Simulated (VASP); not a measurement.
# Lattice of VRu across functionals and dispersion corrections, part 3 of 3

How close do the usual functionals, with and without dispersion, come to the cell of VRu? The start is a cell from a database of measured crystal structures.

VASP 6.6.1, plane waves and PAW; the level of theory is named at each step.

Still holding for the runs below: The k-mesh is coarse for a metal.

So far. Step 3 (Relaxation with LDA): It ends at 12.86 Å³/atom, -3.8 % from the start, with -0.03 GPa left. The conventional cell has a = 2.951 Å. The moments are lost on the way, which shrinks a magnet's cell; a magnetic solution may have been missed. Step 4 (Relaxation with PBE): It ends at 13.58 Å³/atom, +1.6 % from the start, with -0.01 GPa left. The conventional cell has a = 3.006 Å. The moments are lost on the way, which shrinks a magnet's cell; a magnetic solution may have been missed.

### Step 5. Relaxation with r2SCAN

This step: r2SCAN, spin-polarised from a ferromagnetic start; plane waves and PAW (V_sv, Ru_pv) (VASP 6.6.1).

r2SCAN adds the kinetic-energy density, costs more than a GGA and is run with LASPH.

The input, INCAR:

```
SYSTEM = VRu
PREC = Accurate
ENCUT = 520
EDIFF = 1E-06
NELM = 100
ISMEAR = -1
SIGMA = 0.05
LREAL = .FALSE.
ALGO = Normal
METAGGA = R2SCAN
LASPH = .TRUE.
NBANDS = 22
ISPIN = 2
MAGMOM = 2 1
LMAXMIX = 4
LORBIT = 11
LWAVE = .FALSE.
LCHARG = .FALSE.
KPAR = 2
IBRION = 2
NSW = 60
ISIF = 3
EDIFFG = -0.01
```

The input, POSCAR:

```
VRu
1.0
    2.9900000000      0.0000000000      0.0000000000
    0.0000000000      2.9900000000      0.0000000000
    0.0000000000      0.0000000000      2.9900000000
V Ru
1 1
Direct
    0.5000000000      0.5000000000      0.5000000000
    0.0000000000      0.0000000000      0.0000000000
```

The input, KPOINTS:

```
Automatic mesh
0
Gamma
8 8 8
0 0 0
```

The projector-augmented-wave data sets are V_sv and Ru_pv (PBE family, release 64).

The run is started by

```
$ mpirun -np 2 vasp_std
```

The log of the run:

```text
[banner, memory and clock lines left out]
running    2 mpi-ranks, on    1 nodes
[...]
[... a notice as in an earlier step ...]

 LDA part: xc-table for (None), standard interpolation
 POSCAR, INCAR and KPOINTS ok, starting setup
[...]
entering main loop
       N       E                     dE             d eps       ncg     rms          rms(c)
DAV:   1     0.283144987417E+03    0.28314E+03   -0.16564E+04  3104   0.142E+03
DAV:   2    -0.423017592036E+02   -0.32545E+03   -0.31621E+03  3158   0.453E+02
DAV:   3    -0.498668613555E+02   -0.75651E+01   -0.74958E+01  3764   0.805E+01
DAV:   4    -0.499199586684E+02   -0.53097E-01   -0.53042E-01  3310   0.717E+00
[...]
DAV:  18    -0.401917282323E+02   -0.67848E-05   -0.18347E-05  3288   0.234E-02    0.601E-03
DAV:  19    -0.401917271710E+02    0.10613E-05   -0.46546E-07  1642   0.563E-03    0.268E-03
DAV:  20    -0.401917273496E+02   -0.17864E-06   -0.75266E-08  1618   0.249E-03
   1 F= -.40191727E+02 E0= -.40183872E+02  d E =-.401917E+02  mag=     0.7964
[...]
DAV:  10    -0.401837112726E+02   -0.79774E-06   -0.50904E-07  1606   0.536E-03
   2 F= -.40183711E+02 E0= -.40175933E+02  d E =0.801608E-02  mag=     0.8404
 trial-energy change:    0.008016  1 .order    0.007859   -0.015757    0.031476
 step:   0.3292(harm=  0.3336)  dis= 0.00000  next Energy=   -40.194315 (dE=-0.259E-02)
[...]
N       E                     dE             d eps       ncg     rms          rms(c)
DAV:   1    -0.404243846275E+02   -0.24067E+00   -0.42289E+00  3104   0.239E+01    0.467E+00
DAV:   2    -0.402128778880E+02    0.21151E+00   -0.81344E-01  3104   0.802E+00    0.160E+00
DAV:   3    -0.402356116174E+02   -0.22734E-01   -0.53321E-01  3224   0.502E+00    0.208E+00
DAV:   4    -0.401928292437E+02    0.42782E-01   -0.22792E-01  3236   0.310E+00    0.516E-01
[...]
DAV:   8    -0.401942846389E+02    0.24617E-05   -0.95850E-06  3212   0.267E-02    0.109E-02
DAV:   9    -0.401942815033E+02    0.31356E-05   -0.18578E-06  2516   0.117E-02    0.400E-03
DAV:  10    -0.401942810519E+02    0.45138E-06   -0.14837E-07  1558   0.298E-03
   3 F= -.40194281E+02 E0= -.40186383E+02  d E =-.255370E-02  mag=     0.8149
[...]
reached required accuracy - stopping structural energy minimisation
```

Run time: 2 min. Hardware: 2 MPI ranks of Intel Xeon Platinum 8259CL at 2.50GHz (Skylake/Cascade Lake), shared host; peak memory 0.34 GiB.

OUTCAR, selected parts (step 5):

```text
  Total       -0.0044198     -0.0044198     -0.0044198     -0.0000000     -0.0000000      0.0000000
  in kB       -0.2619882     -0.2619882     -0.2619882     -0.0000000     -0.0000000      0.0000000
  external PRESSURE =      -0.2619882 kB  Pullay stress =       0.0000000 kB

 POSITION                                       TOTAL-FORCE (eV/Angst)
 -----------------------------------------------------------------------------------
      1.50054      1.50054      1.50054         0.000000      0.000000      0.000000
      0.00000      0.00000      0.00000        -0.000000     -0.000000      0.000000
 -----------------------------------------------------------------------------------
    total drift:                                0.000000      0.000000     -0.000000

  FREE ENERGIE OF THE ION-ELECTRON SYSTEM (eV)
  ---------------------------------------------------
  free  energy   TOTEN  =       -40.1942810519 eV

  energy  without entropy=      -40.1784851448  energy(sigma->0) =      -40.18638310

 magnetization (x)
# of ion       s       p       d       tot
------------------------------------------
    1        0.016   0.015   0.945   0.976
    2       -0.002   0.009  -0.231  -0.225
--------------------------------------------------
tot          0.014   0.023   0.714   0.752

[... 2 parts as in an earlier step ...]

[... 2 further parts left out ...]
[key lines of the parts left out:]
E-fermi :  11.8816
```

The magnetic state follows from one typed start and may not be the lowest. SCAN-type functionals tend to overstate the moments of itinerant magnets.

The steps of the relaxation:

```
step  energy less that of the first step (eV)  largest force (eV/Å)  pressure (GPa)  volume (Å³)
   1                                   0.0000                0.0000            2.80        26.73
   2                                   0.0080                0.0000           -5.40        27.64
   3                                  -0.0026                0.0000           -0.03        27.03
```

```
conventional cell, symmetrised  before  after  change
                         a (Å)   2.990  3.001  +0.4 %
                         b (Å)   2.990  3.001  +0.4 %
                         c (Å)   2.990  3.001  +0.4 %
              volume (Å³/atom)   13.37  13.51  +1.1 %
```

The relaxed structure:

```xyz
2
Lattice="3.0011 0.0000 0.0000 0.0000 3.0011 0.0000 0.0000 0.0000 3.0011" Properties=species:S:1:pos:R:3 pbc="T T T"
V     1.5005    1.5005    1.5005
Ru    0.0000    0.0000    0.0000
```

Spin moment in the PAW sphere by atom:

```
atom  spin moment in the PAW sphere (μB)
  V1                               0.976
 Ru2                              -0.225
```

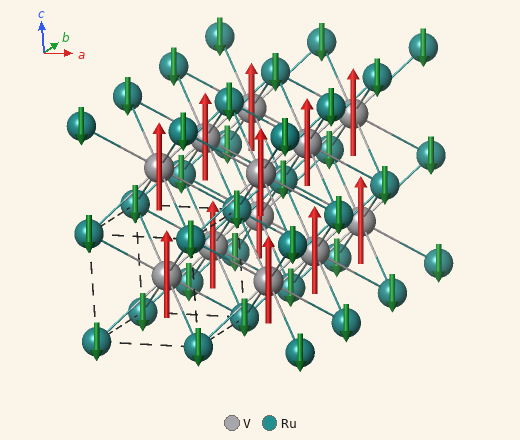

Spin moment in the PAW sphere as arrows, the longest 0.976 μB. Up and down stand for the sign. Arrows give size and sign along the axis of quantisation, drawn up and down the page. Each arrow also spans its atom, so small moments look longer than they are. The two directions have two colours. 2×3×2 cells are drawn. Some periodic images of atoms are drawn too.

It ends at 13.51 Å³/atom, +1.1 % from the start, with -0.03 GPa left. The conventional cell has a = 3.001 Å. The largest moment is 0.98 μB.

### Step 6. Relaxation with PBEsol + D3(BJ)

This step: PBEsol with D3(BJ), spin-polarised from a ferromagnetic start; plane waves and PAW (V_sv, Ru_pv) (VASP 6.6.1).

A dispersion term adds the long-range attraction that semilocal functionals lack. D3 with Becke-Johnson damping keeps a finite attraction at short range.

INCAR, as its differences from that of step 5:

```diff
@@ -9,4 +9,4 @@
 ALGO = Normal
-METAGGA = R2SCAN
-LASPH = .TRUE.
+GGA = PS
+IVDW = 12
 NBANDS = 22
@@ -14,2 +14,3 @@
 MAGMOM = 2 1
+LASPH = .TRUE.
 LMAXMIX = 4
```

POSCAR is that of step 5.

KPOINTS is that of step 5.

The run is started by

```
$ mpirun -np 2 vasp_std
```

The log of the run:

```text
[banner, memory and clock lines left out]
running    2 mpi-ranks, on    1 nodes
[...]
[... a notice as in an earlier step ...]

 LDA part: xc-table for (Slater+PW92), standard interpolation
 POSCAR, INCAR and KPOINTS ok, starting setup
[...]
entering main loop
       N       E                     dE             d eps       ncg     rms          rms(c)
[... 19 cycles as in an earlier step ...]
   1 F= -.21491493E+02 E0= -.21477808E+02  d E =-.214915E+02  mag=     0.0003
[... from here on, the cycles between the ionic steps are left out ...]
   2 F= -.21245097E+02 E0= -.21233801E+02  d E =0.246396E+00  mag=    -0.0000
   3 F= -.21541157E+02 E0= -.21528243E+02  d E =-.496645E-01  mag=     0.0000
   4 F= -.21541233E+02 E0= -.21528340E+02  d E =-.497405E-01  mag=     0.0000
[...]
reached required accuracy - stopping structural energy minimisation
```

The job ended after 44 s (2 MPI ranks; peak memory 0.35 GiB; 86 s of CPU time).

OUTCAR, selected parts (step 6):

```text
 Edisp (eV)   -1.31457

 Edisp (eV)   -1.31668

  Total      -0.01419    -0.01419    -0.01419    -0.00000    -0.00000     0.00000
  in kB      -0.89117    -0.89117    -0.89117    -0.00000    -0.00000     0.00000
  external pressure =       -0.89 kB  Pullay stress =        0.00 kB

 POSITION                                       TOTAL-FORCE (eV/Angst)
 -----------------------------------------------------------------------------------
      1.47192      1.47192      1.47192         0.000000     -0.000000      0.000000
      0.00000      0.00000      0.00000        -0.000000      0.000000      0.000000
 -----------------------------------------------------------------------------------
    total drift:                                0.000000      0.000000     -0.000000

  FREE ENERGIE OF THE ION-ELECTRON SYSTEM (eV)
  ---------------------------------------------------
  free  energy   TOTEN  =       -21.5412333011 eV

  energy  without entropy=      -21.5154471704  energy(sigma->0) =      -21.52834024

 magnetization (x)
# of ion       s       p       d       tot
------------------------------------------
    1        0.000   0.000   0.000   0.000
    2       -0.000   0.000  -0.000  -0.000
--------------------------------------------------
tot          0.000   0.000   0.000   0.000

[... 2 parts as in an earlier step ...]

[... 2 further parts left out ...]
[key lines of the parts left out:]
E-fermi :  12.8099
```

Dispersion corrections of this kind ignore metallic screening and tend to overbind metals.

The spin moment in the PAW sphere vanishes on all atoms.

It ends at 12.76 Å³/atom, -4.6 % from the start, with -0.09 GPa left. The conventional cell has a = 2.944 Å. The moments are lost on the way, which shrinks a magnet's cell; a magnetic solution may have been missed. Against plain PBEsol, the dispersion term moves a by -0.9 %.

### Step 7. The cells as a table

This step: relaxed cells at several levels; plane waves and PAW (VASP 6.6.1).

Derived from the runs above.

Lengths are those of the conventional cell; cost is the wall time of each run, as given at its step, times its ranks, without the set-up around it. Results by level, by row:

```csv
level,volume (Å³/atom),change from the start (%),a (Å),largest site moment (μB),cost (core minutes)
PBEsol,13.12,-1.8,2.972,0,1.23
LDA,12.86,-3.8,2.951,0,1.1
PBE,13.58,1.6,3.006,0.006,1.27
r2SCAN,13.51,1.1,3.001,0.976,4
PBEsol + D3(BJ),12.76,-4.6,2.944,0,1.47
```

### Step 8. What came out

| Quantity | Value |
| --- | --- |
| volume, PBEsol | 13.12 Å³/atom |
| volume, LDA | 12.86 Å³/atom |
| volume, PBE | 13.58 Å³/atom |
| volume, r2SCAN | 13.51 Å³/atom |
| volume, PBEsol + D3(BJ) | 12.76 Å³/atom |

What this shows: For VRu the levels give volumes between 12.76 Å³/atom (PBEsol + D3(BJ)) and 13.58 Å³/atom (PBE), a spread of 6.4 %, while the cost of the finished runs spans a factor of 3.6. Against the volume of the start, a cell from experiment, r2SCAN comes nearest (+1.1 %) and PBEsol + D3(BJ) lies farthest (-4.6 %); thermal expansion is in that cell alone. Within 2 % of it: PBEsol, PBE and r2SCAN. The costs hold the number of ionic steps as well as the price of the functional. SCAN-type functionals tend to overstate the moments of itinerant magnets. PBEsol, LDA, PBE and PBEsol + D3(BJ) ended without moments and the others with them, so the comparison mixes magnetic states. Adding D3(BJ) to PBEsol changes the volume by -2.8 % (a by -0.9 %). Pairwise corrections of the D and TS kind ignore the screening in a metal, so they may overbind here. Within 0.02 Å all end in space group Pm-3m; the runs can't lower the symmetry of the start. The k-sampling is coarse for a metal, so the Fermi level, moments, pressures and the shape of the cell carry errors. Only the typed magnetic starts were tried, so the magnetic ground state may differ and with it the other results. The largest site moment differs between levels, from 0.00 μB (PBEsol) to 0.98 μB (r2SCAN); larger moments and larger volumes go together in magnets, so the two can't be judged apart. Each is a single relaxation on the plane waves of the start cell, so larger changes of volume carry a basis-set error that was not tested here. Zero-point and thermal expansion are not included.

[Lines on the potential files, build, host, timing and source positions are cut from VASP's logs without a mark.]

[Logs are printed without paths, hosts, clocks, repeated set-up lines and the standing remarks that a program may print on its own settings, such as how far it seeks lower states.]

[Hosts, paths, dates, database ids (printed as entryN), source tags and the programs' standing remarks are cut or masked in the printed files.]

[A measured line is paired with the nearest computed mode of its activity, which favours agreement.]

[In band tables of VASP the shares of atoms and orbitals are scaled to a sum of 1 inside the atoms' spheres.]
